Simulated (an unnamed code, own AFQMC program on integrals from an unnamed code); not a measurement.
# SiH (doublet): AFQMC on the coupled-cluster ladder as a fragment species, def2-TZVP

How near does AFQMC come to the top of the ladder for SiH (doublet)?

Method: def2-TZVP, frozen cores; program: unnamed code, Gaussian basis, and an in-house AFQMC program on its integrals; all values are calculated.

To be run: Full CI; PBE (unrestricted); r2SCAN (unrestricted); PBE0 (unrestricted); B3LYP (unrestricted); wB97M-V (unrestricted); B2PLYP (unrestricted); CCSD(T) on UHF; Full CI; Full CI (quartet); CCSDT(Q) on UHF; CCSDTQ on UHF; CCSD(T) on UHF; CCSD(T) on UHF; Phaseless AFQMC, CISD trial on UHF.

**1. The system**

The geometry is a PBE0/def2-SVP stationary point (not a proven minimum).

2 atoms, charge 0, spin multiplicity 2.

Atoms are counted from 1 here; the program's logs count them from 0.

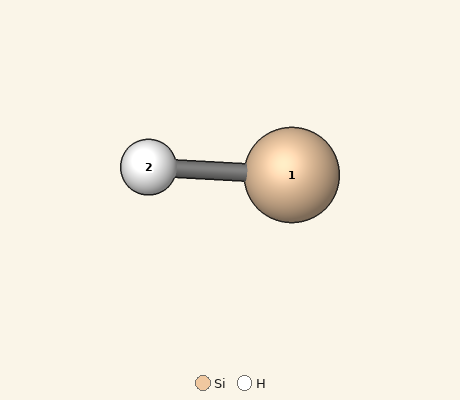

The structure; silicon light orange, hydrogen white; atoms are numbered from 1 in the order of the file.

As a file:

```xyz
2

Si    0.47180    0.89173    0.61676
H     0.59350    1.42767   -0.82176
```

**2. Full CI**

File in.yaml:

```yaml
crystal:
  periodic: [false, false, false]
  atoms:
    - {symbol: Si, position_ang: [0.471800, 0.891731, 0.616764]}
    - {symbol: H, position_ang: [0.593500, 1.427669, -0.821764]}
basis:
  gaussian: {orbitals: def2-TZVP}
magnetization: {spin_polarized: false, initial_magnetization: 1}
correlation: {method: fci, electrons: outside_noble_gas}
```

The run is started by

```
> dft run in.yaml --threads 1 --pin off --events-out ev --progress --plain --max-ram 24576MiB --backend cuda --devices 0, --max-vram 18GiB
```

Standard output:

```text
Functional definition: HF
  name "HF"
  cite "Fock, Z. Phys. 61, 126 (1930) doi:10.1007/BF01340294"
  parent pbe
  exchange = exact_x
  correlation = 0
473 factors; integrals over basis functions are off by at most 1.9e-7 eV
mean field evaluation 1: about -7875.4409 eV, gradient 6.3e0 eV
mean field evaluation 2: about -7875.4417 eV, gradient 6.3e0 eV
mean field evaluation 4: about -7875.7592 eV, gradient 5.6e-1 eV
mean field evaluation 8: about -7875.7598 eV, gradient 6.0e-3 eV
mean field evaluation 16: about -7875.7694 eV, gradient 2.6e-1 eV
mean field -7875.75979401 eV, -289.4288340483 hartree, gradient 9.7e-7 eV, S^2 0.750000; 2 other end points of the search recorded, 0 dependent functions left out
mean field evaluation 32: about -7875.8280 eV, gradient 2.0e0 eV
mean field evaluation 64: about -7875.8933 eV, gradient 4.9e-2 eV
5 core orbitals not correlated: weight in the atoms' cores, before any rotation towards them, 1.000 or more for the frozen orbitals, at most 0.000 for the correlated occupied ones
reference -7875.75979401 eV, -289.4288340483 hartree; 3, 2 occupied and 35, 36 virtual orbitals, 473 factors
state -7878.75122806 eV, -289.5387672219 hartree
Total energy: -7878.75122806 eV, -289.5387672219 hartree
```

It took 8 s on 1 × NVIDIA H100 80GB HBM3 with 1 thread of AMD EPYC 7R13 (Zen 3), shared host; peak host memory 1.6 GiB.

From the report: 1,482,474 determinants, symmetry B1.

**3. PBE (unrestricted)**

File in.yaml:

```yaml
crystal:
  periodic: [false, false, false]
  atoms:
    - {symbol: Si, position_ang: [0.471800, 0.891731, 0.616764]}
    - {symbol: H, position_ang: [0.593500, 1.427669, -0.821764]}
basis:
  gaussian: {orbitals: def2-TZVP}
magnetization: {spin_polarized: true, initial_magnetization: 1}
hamiltonian: {xc: {name: PBE}}
output: {orbitals: {seedname: orbitals}}
```

The run is started by

```
> dft run in.yaml --threads 1 --pin off --events-out ev --progress --plain --max-ram 8192MiB --backend cpu
```

Standard output:

```text
Functional definition: PBE
  name "PBE"
  cite "Perdew, Burke & Ernzerhof, Phys. Rev. Lett. 77, 3865 (1996) doi:10.1103/PhysRevLett.77.3865"
  parent pbe
  parameter kappa = 0.804
  parameter beta = 0.06672455060314922
  exchange = pbe_x(kappa = kappa, mu = beta*pi^2/3)
  correlation = pbe_c(beta = beta)
296 factors; their error is unknown
mean field evaluation 1: about -7886.3334 eV, gradient 7.7e0 eV
mean field evaluation 2: about -7886.5467 eV, gradient 5.6e0 eV
mean field evaluation 4: about -7886.8713 eV, gradient 2.9e-1 eV
mean field evaluation 8: about -7886.8653 eV, gradient 1.2e-3 eV
mean field evaluation 16: about -7886.7378 eV, gradient 3.1e0 eV
mean field -7886.86534071 eV, -289.8369553619 hartree, gradient 6.5e-6 eV, S^2 0.755360; 2 other end points of the search recorded, 0 dependent functions left out
reference -7886.86536855 eV, -289.8369563847 hartree; 8, 7 occupied and 35, 36 virtual orbitals, 296 factors
Total energy: -7886.86536855 eV, -289.8369563847 hartree
```

It took 0.51 s on 1 thread of AMD EPYC 7R13 (Zen 3), shared host; peak memory 1.6 GiB.

From the report: ⟨S²⟩ of the determinant 0.755 (pure doublet: 0.75).

**4. r2SCAN (unrestricted)**

Edit in.yaml of step 3 so:

```diff
@@ -8,3 +8,2 @@
 magnetization: {spin_polarized: true, initial_magnetization: 1}
-hamiltonian: {xc: {name: PBE}}
-output: {orbitals: {seedname: orbitals}}
+hamiltonian: {xc: {name: r2SCAN}}
```

Same command.

Standard output:

```text
Functional definition: r2SCAN
  name "r2SCAN"
  cite "Furness, Kaplan, Ning, Perdew & Sun, J. Phys. Chem. Lett. 11, 8208 (2020) doi:10.1021/acs.jpclett.0c02405"
  cite "Furness, Kaplan, Ning, Perdew & Sun, J. Phys. Chem. Lett. 11, 9248 (2020) doi:10.1021/acs.jpclett.0c03077"
  parent r2scan
  parameter k0 = 0.174
  parameter k1 = 0.065
  parameter a1 = 4.9479
  exchange = r2scan_x(k0 = k0, k1 = k1, a1 = a1)
  correlation = r2scan_c
296 factors; their error is unknown
mean field evaluation 1: about -7889.7154 eV, gradient 6.6e0 eV
mean field evaluation 2: about -7889.9496 eV, gradient 4.0e0 eV
mean field evaluation 4: about -7890.1082 eV, gradient 2.6e-1 eV
mean field evaluation 8: about -7890.1017 eV, gradient 2.1e-3 eV
mean field evaluation 16: about -7890.1017 eV, gradient 1.9e-5 eV
mean field evaluation 32: about -7890.0652 eV, gradient 5.1e-1 eV
mean field -7890.10165566 eV, -289.9558877424 hartree, gradient 2.1e-6 eV, S^2 0.760713; 2 other end points of the search recorded, 0 dependent functions left out
reference -7890.10166605 eV, -289.9558881242 hartree; 8, 7 occupied and 35, 36 virtual orbitals, 296 factors
Total energy: -7890.10166605 eV, -289.9558881242 hartree
```

Run time: 1.8 s. Hardware: 1 thread of AMD EPYC 7R13 (Zen 3), shared host; peak memory 1.6 GiB.

From the report: ⟨S²⟩ of the determinant 0.761 (pure doublet: 0.75).

**5. PBE0 (unrestricted)**

Edit in.yaml of step 4 so:

```diff
@@ -8,2 +8,3 @@
 magnetization: {spin_polarized: true, initial_magnetization: 1}
-hamiltonian: {xc: {name: r2SCAN}}
+hamiltonian: {xc: {name: PBE0}}
+output: {orbitals: {seedname: orbitals}}
```

Launched as before.

Standard output:

```text
Functional definition: PBE0
  name "PBE0"
  cite "Adamo & Barone, J. Chem. Phys. 110, 6158 (1999) doi:10.1063/1.478522"
  cite "Perdew, Burke & Ernzerhof, Phys. Rev. Lett. 77, 3865 (1996) doi:10.1103/PhysRevLett.77.3865"
  parent pbe
  parameter a = 0.25
  parameter kappa = 0.804
  parameter beta = 0.06672455060314922
  exchange = (1 - a)*pbe_x(kappa = kappa, mu = beta*pi^2/3) + a*exact_x
  correlation = pbe_c(beta = beta)
312 factors; their error is unknown
mean field evaluation 1: about -7887.2801 eV, gradient 5.7e0 eV
mean field evaluation 2: about -7887.5065 eV, gradient 2.6e0 eV
mean field evaluation 4: about -7887.5705 eV, gradient 1.5e-1 eV
mean field evaluation 8: about -7887.6034 eV, gradient 3.2e-3 eV
mean field evaluation 16: about -7886.5898 eV, gradient 4.3e0 eV
mean field -7887.60343740 eV, -289.8640799149 hartree, gradient 2.9e-5 eV, S^2 0.757443; 1 other end points of the search recorded, 0 dependent functions left out
reference -7887.60345831 eV, -289.8640806832 hartree; 8, 7 occupied and 35, 36 virtual orbitals, 312 factors
Total energy: -7887.60345831 eV, -289.8640806832 hartree
```

It took 0.49 s on 1 thread of AMD EPYC 7R13 (Zen 3), shared host; peak memory 1.6 GiB.

From the report: ⟨S²⟩ of the determinant 0.757 (pure doublet: 0.75).

**6. B3LYP (unrestricted)**

Edit in.yaml of step 5 so:

```diff
@@ -8,3 +8,2 @@
 magnetization: {spin_polarized: true, initial_magnetization: 1}
-hamiltonian: {xc: {name: PBE0}}
-output: {orbitals: {seedname: orbitals}}
+hamiltonian: {xc: {name: B3LYP}}
```

The command is unchanged.

Standard output, shortened:

```text
Functional definition: B3LYP
  name "B3LYP"
  cite "Stephens, Devlin, Chabalowski & Frisch, J. Phys. Chem. 98, 11623 (1994) doi:10.1021/j100096a001"
  cite "Becke, Phys. Rev. A 38, 3098 (1988) doi:10.1103/PhysRevA.38.3098"
  cite "Lee, Yang & Parr, Phys. Rev. B 37, 785 (1988) doi:10.1103/PhysRevB.37.785"
  cite "Vosko, Wilk & Nusair, Can. J. Phys. 58, 1200 (1980) doi:10.1139/p80-159"
[...]
305 factors; their error is unknown
[...]
mean field -7891.66580062 eV, -290.0133690097 hartree, gradient 1.8e-5 eV, S^2 0.755102; 2 other end points of the search recorded, 0 dependent functions left out
reference -7891.66596793 eV, -290.0133751581 hartree; 8, 7 occupied and 35, 36 virtual orbitals, 305 factors
Total energy: -7891.66596793 eV, -290.0133751581 hartree
```

Run time: 0.58 s. Hardware: 1 thread of AMD EPYC 7R13 (Zen 3), shared host; peak memory 1.6 GiB.

From the report: ⟨S²⟩ of the determinant 0.755 (pure doublet: 0.75).

**7. wB97M-V (unrestricted)**

Edit in.yaml of step 6 so:

```diff
@@ -8,2 +8,3 @@
 magnetization: {spin_polarized: true, initial_magnetization: 1}
-hamiltonian: {xc: {name: B3LYP}}
+hamiltonian: {xc: {name: wB97M-V}}
+output: {orbitals: {seedname: orbitals}}
```

Same command.

Standard output, shortened:

```text
Functional definition: wB97M-V
  name "wB97M-V"
  cite "Mardirossian & Head-Gordon, J. Chem. Phys. 144, 214110 (2016) doi:10.1063/1.4952647"
  cite "Becke, J. Chem. Phys. 107, 8554 (1997) doi:10.1063/1.475007"
  cite "Vydrov & Van Voorhis, J. Chem. Phys. 133, 244103 (2010) doi:10.1063/1.3521275"
  # Of w^i u^j: cxij and so on, Table III.
[...]
  gx(w, u) = 1 - cx + cx01*u + cx10*w
  gss(w, u) = css00 + css04*u^4 + css10*w + css20*w^2 + css43*w^4*u^3
  gos(w, u) = cos00 + cos10*w + (cos20 + cos21*u)*w^2 + (cos60 + cos61*u)*w^6
[...]
      + integral(e_c_pw_mod_opposite_spin*gos(b97_w_opposite, b97_u_opposite)) + vv10(b, c)
296 factors; their error is unknown
73 factors; integrals over basis functions are off by at most 1.4e-4 eV
[...]
mean field -7890.35462744 eV, -289.9651842838 hartree, gradient 4.1e-5 eV, S^2 0.751990; 0 other end points of the search recorded, 0 dependent functions left out
reference -7890.35465747 eV, -289.9651853874 hartree; 8, 7 occupied and 35, 36 virtual orbitals, 296 factors
Total energy: -7890.35465747 eV, -289.9651853874 hartree
```

Run time: 1.2 s. Hardware: 1 thread of AMD EPYC 7R13 (Zen 3), shared host; peak memory 1.6 GiB.

From the report: ⟨S²⟩ of the determinant 0.752 (pure doublet: 0.75).

**8. B2PLYP (unrestricted)**

Edit in.yaml of step 7 so:

```diff
@@ -8,3 +8,3 @@
 magnetization: {spin_polarized: true, initial_magnetization: 1}
-hamiltonian: {xc: {name: wB97M-V}}
-output: {orbitals: {seedname: orbitals}}
+hamiltonian: {xc: {name: B2PLYP}}
+correlation: {electrons: outside_noble_gas}
```

Launched as before.

Standard output, shortened:

```text
Functional definition: B2PLYP
  name "B2PLYP"
  cite "Grimme, J. Chem. Phys. 124, 034108 (2006) doi:10.1063/1.2148954"
  cite "Becke, Phys. Rev. A 38, 3098 (1988) doi:10.1103/PhysRevA.38.3098"
  cite "Lee, Yang & Parr, Phys. Rev. B 37, 785 (1988) doi:10.1103/PhysRevB.37.785"
[...]
266 factors; integrals over basis functions are off by at most 1.1e-3 eV
[...]
mean field -7886.95493885 eV, -289.8402480327 hartree, gradient 3.0e-6 eV, S^2 0.759639; 2 other end points of the search recorded, 0 dependent functions left out
5 core orbitals not correlated: weight in the atoms' cores, before any rotation towards them, 1.000 or more for the frozen orbitals, at most 0.000 for the correlated occupied ones
reference -7886.95504469 eV, -289.8402519224 hartree; 3, 2 occupied and 35, 36 virtual orbitals, 266 factors
second order -2.68340905 eV of doubles, -0.00000000 eV of singles
Total energy: -7887.67956514 eV, -289.8668775576 hartree
```

It took 0.7 s on 1 thread of AMD EPYC 7R13 (Zen 3), shared host; peak memory 1.6 GiB.

From the report: ⟨S²⟩ of the determinant 0.760 (pure doublet: 0.75).

**9. CCSD(T) on UHF**

Edit in.yaml of step 8 so:

```diff
@@ -8,3 +8,2 @@
 magnetization: {spin_polarized: true, initial_magnetization: 1}
-hamiltonian: {xc: {name: B2PLYP}}
-correlation: {electrons: outside_noble_gas}
+correlation: {method: ccsd_t, electrons: outside_noble_gas, hamiltonian_folder: ham}
```

The run is started by

```
> dft run in.yaml --threads 1 --pin off --events-out ev --progress --plain --max-ram 24576MiB --backend cuda --devices 0, --max-vram 18GiB
```

Standard output, shortened:

```text
Functional definition: HF
  name "HF"
  cite "Fock, Z. Phys. 61, 126 (1930) doi:10.1007/BF01340294"
  parent pbe
[...]
266 factors; integrals over basis functions are off by at most 1.1e-3 eV
[...]
mean field -7875.89439288 eV, -289.4337804652 hartree, gradient 2.3e-6 eV, S^2 0.788516; 10 other end points of the search recorded, 0 dependent functions left out
determinant -7875.89439288 eV, -289.4337804652 hartree, with singles and doubles -7878.69195468 eV, -289.5365889651 hartree
determinant -7873.66385603 eV, -289.3518097482 hartree, with singles and doubles -7876.30492468 eV, -289.4488672308 hartree
determinant -7873.58766361 eV, -289.3490097284 hartree, with singles and doubles -7876.16288511 eV, -289.4436473730 hartree
determinant -7872.39739359 eV, -289.3052681117 hartree, with singles and doubles -7875.35580592 eV, -289.4139877597 hartree
determinant -7875.89425238 eV, -289.4337753022 hartree, with singles and doubles -7878.69402216 eV, -289.5366649436 hartree
determinant -7875.89439288 eV, -289.4337804652 hartree, with singles and doubles -7878.64850185 eV, -289.5349921034 hartree
determinant -7875.89425238 eV, -289.4337753022 hartree, with singles and doubles -7878.64903240 eV, -289.5350116007 hartree
[...]
5 core orbitals not correlated: weight in the atoms' cores, before any rotation towards them, 1.000 or more for the frozen orbitals, at most 0.000 for the correlated occupied ones
reference -7875.89425238 eV, -289.4337753022 hartree; 3, 2 occupied and 35, 36 virtual orbitals, 266 factors
second order -2.07999442 eV of doubles, -0.00000000 eV of singles
cycle   1  -2.75477929 eV  change    7.3e-7 eV  update   1.3e-6
perturbative correction -0.07874578 eV, -0.0028938541 hartree
Total energy: -7878.72777746 eV, -289.5379054281 hartree
```

It took 8 s on 1 × NVIDIA H100 80GB HBM3 with 1 thread of AMD EPYC 7R13 (Zen 3), shared host; peak host memory 1.6 GiB.

From the report: ⟨S²⟩ of the determinant 0.773 (pure doublet: 0.75); correlation -2.8335 eV; T1 0.019; largest double amplitude 0.08.

This run also writes the integrals to the folder ham.

**10. Full CI**

File in.yaml:

```yaml
hamiltonian:
  integrals:
    folder: ../ham
correlation: {method: fci}
```

The command is unchanged.

Standard output:

```text
Functional definition: HF
  name "HF"
  cite "Fock, Z. Phys. 61, 126 (1930) doi:10.1007/BF01340294"
  parent pbe
  exchange = exact_x
  correlation = 0
reference -7875.89425238 eV, -289.4337753022 hartree; 3, 2 occupied and 35, 36 virtual orbitals, 266 factors
state -7878.75218570 eV, -289.5388024144 hartree
Total energy: -7878.75218570 eV, -289.5388024144 hartree
```

Run time: 6 s. Hardware: 1 × NVIDIA H100 80GB HBM3 with 1 thread of AMD EPYC 7R13 (Zen 3), shared host; peak host memory 1.6 GiB.

From the report: 1,482,474 determinants.

**11. Full CI (quartet)**

File in.yaml:

```yaml
crystal:
  periodic: [false, false, false]
  atoms:
    - {symbol: Si, position_ang: [0.471800, 0.891731, 0.616764]}
    - {symbol: H, position_ang: [0.593500, 1.427669, -0.821764]}
basis:
  gaussian: {orbitals: def2-TZVP}
magnetization: {spin_polarized: false, initial_magnetization: 3}
correlation: {method: fci, electrons: outside_noble_gas}
```

Same command.

Standard output:

```text
Functional definition: HF
  name "HF"
  cite "Fock, Z. Phys. 61, 126 (1930) doi:10.1007/BF01340294"
  parent pbe
  exchange = exact_x
  correlation = 0
473 factors; integrals over basis functions are off by at most 1.9e-7 eV
mean field evaluation 1: about -7873.9286 eV, gradient 6.5e0 eV
mean field evaluation 2: about -7873.9321 eV, gradient 6.6e0 eV
mean field evaluation 4: about -7874.7620 eV, gradient 1.4e0 eV
mean field evaluation 8: about -7874.8603 eV, gradient 1.2e-3 eV
mean field -7874.86029394 eV, -289.3957780305 hartree, gradient 9.3e-7 eV, S^2 3.750000; 0 other end points of the search recorded, 0 dependent functions left out
mean field evaluation 16: about -7874.2197 eV, gradient 5.5e0 eV
5 core orbitals not correlated: weight in the atoms' cores, before any rotation towards them, 1.000 or more for the frozen orbitals, at most 0.000 for the correlated occupied ones
reference -7874.86029394 eV, -289.3957780305 hartree; 4, 1 occupied and 34, 37 virtual orbitals, 473 factors
state -7877.11039569 eV, -289.4784677445 hartree
Total energy: -7877.11039569 eV, -289.4784677445 hartree
```

It took 8 s on 1 × NVIDIA H100 80GB HBM3 with 1 thread of AMD EPYC 7R13 (Zen 3), shared host; peak host memory 1.6 GiB.

From the report: 701,485 determinants, symmetry A2.

**12. CCSDT(Q) on UHF**

File in.yaml:

```yaml
crystal:
  periodic: [false, false, false]
  atoms:
    - {symbol: Si, position_ang: [0.471800, 0.891731, 0.616764]}
    - {symbol: H, position_ang: [0.593500, 1.427669, -0.821764]}
basis:
  gaussian: {orbitals: def2-TZVP}
magnetization: {spin_polarized: true, initial_magnetization: 1}
correlation: {method: ccsdt_q, electrons: outside_noble_gas}
```

Same command.

Standard output, shortened:

```text
Functional definition: HF
  name "HF"
  cite "Fock, Z. Phys. 61, 126 (1930) doi:10.1007/BF01340294"
  parent pbe
[...]
473 factors; integrals over basis functions are off by at most 1.9e-7 eV
[...]
mean field -7875.89439498 eV, -289.4337805427 hartree, gradient 1.1e-7 eV, S^2 0.788517; 10 other end points of the search recorded, 0 dependent functions left out
determinant -7875.89439498 eV, -289.4337805427 hartree, with singles and doubles -7878.69196702 eV, -289.5365894188 hartree
determinant -7873.66385857 eV, -289.3518098414 hartree, with singles and doubles -7876.30492799 eV, -289.4488673523 hartree
determinant -7873.58766561 eV, -289.3490098018 hartree, with singles and doubles -7876.16288867 eV, -289.4436475036 hartree
determinant -7872.39739597 eV, -289.3052681995 hartree, with singles and doubles -7875.35583338 eV, -289.4139887689 hartree
determinant -7875.89425449 eV, -289.4337753795 hartree, with singles and doubles -7878.69403342 eV, -289.5366653577 hartree
determinant -7875.89439498 eV, -289.4337805427 hartree, with singles and doubles -7878.64850273 eV, -289.5349921356 hartree
determinant -7875.89425449 eV, -289.4337753795 hartree, with singles and doubles -7878.64903314 eV, -289.5350116277 hartree
[...]
5 core orbitals not correlated: weight in the atoms' cores, before any rotation towards them, 1.000 or more for the frozen orbitals, at most 0.000 for the correlated occupied ones
reference -7875.89425449 eV, -289.4337753795 hartree; 3, 2 occupied and 35, 36 virtual orbitals, 473 factors
second order -2.08000914 eV of doubles, -0.00000000 eV of singles
cycle   1  -2.52154967 eV  change   -4.4e-1 eV  update   6.7e-2
[...]
cycle  14  -2.85551366 eV  change   -2.1e-7 eV  update   1.8e-7
perturbative correction -0.00204908 eV, -0.0000753022 hartree
Total energy: -7878.75181722 eV, -289.5387888732 hartree
```

Run time: 7 s. Hardware: 1 × NVIDIA H100 80GB HBM3 with 1 thread of AMD EPYC 7R13 (Zen 3), shared host; peak host memory 1.6 GiB.

From the report: ⟨S²⟩ of the determinant 0.773 (pure doublet: 0.75); correlation -2.8576 eV; T1 0.020; largest double amplitude 0.08.

**13. CCSDTQ on UHF**

Edit in.yaml of step 12 so:

```diff
@@ -8,2 +8,2 @@
 magnetization: {spin_polarized: true, initial_magnetization: 1}
-correlation: {method: ccsdt_q, electrons: outside_noble_gas}
+correlation: {method: ccsdtq, electrons: outside_noble_gas}
```

The command is unchanged.

Standard output, shortened:

```text
Functional definition: HF
  name "HF"
  cite "Fock, Z. Phys. 61, 126 (1930) doi:10.1007/BF01340294"
  parent pbe
[...]
473 factors; integrals over basis functions are off by at most 1.9e-7 eV
[...]
mean field -7875.89439498 eV, -289.4337805427 hartree, gradient 1.1e-7 eV, S^2 0.788517; 10 other end points of the search recorded, 0 dependent functions left out
determinant -7875.89439498 eV, -289.4337805427 hartree, with singles and doubles -7878.69196702 eV, -289.5365894188 hartree
determinant -7873.66385857 eV, -289.3518098414 hartree, with singles and doubles -7876.30492799 eV, -289.4488673523 hartree
determinant -7873.58766561 eV, -289.3490098018 hartree, with singles and doubles -7876.16288867 eV, -289.4436475036 hartree
determinant -7872.39739597 eV, -289.3052681995 hartree, with singles and doubles -7875.35583338 eV, -289.4139887689 hartree
determinant -7875.89425449 eV, -289.4337753795 hartree, with singles and doubles -7878.69403342 eV, -289.5366653577 hartree
determinant -7875.89439498 eV, -289.4337805427 hartree, with singles and doubles -7878.64850273 eV, -289.5349921356 hartree
determinant -7875.89425449 eV, -289.4337753795 hartree, with singles and doubles -7878.64903314 eV, -289.5350116277 hartree
[...]
5 core orbitals not correlated: weight in the atoms' cores, before any rotation towards them, 1.000 or more for the frozen orbitals, at most 0.000 for the correlated occupied ones
reference -7875.89425449 eV, -289.4337753795 hartree; 3, 2 occupied and 35, 36 virtual orbitals, 473 factors
second order -2.08000914 eV of doubles, -0.00000000 eV of singles
cycle   1  -2.52154967 eV  change   -4.4e-1 eV  update   6.7e-2
[...]
cycle  14  -2.85791489 eV  change   -1.1e-8 eV  update   3.8e-7
Total energy: -7878.75216938 eV, -289.5388018147 hartree
```

Wall time 8.5 s (1 × NVIDIA H100 80GB HBM3 with 1 thread of AMD EPYC 7R13 (Zen 3), shared host); peak host memory 1.6 GiB.

From the report: ⟨S²⟩ of the determinant 0.773 (pure doublet: 0.75); correlation -2.8579 eV; T1 0.020; largest double amplitude 0.08.

(Continued in part 2 of 2.)
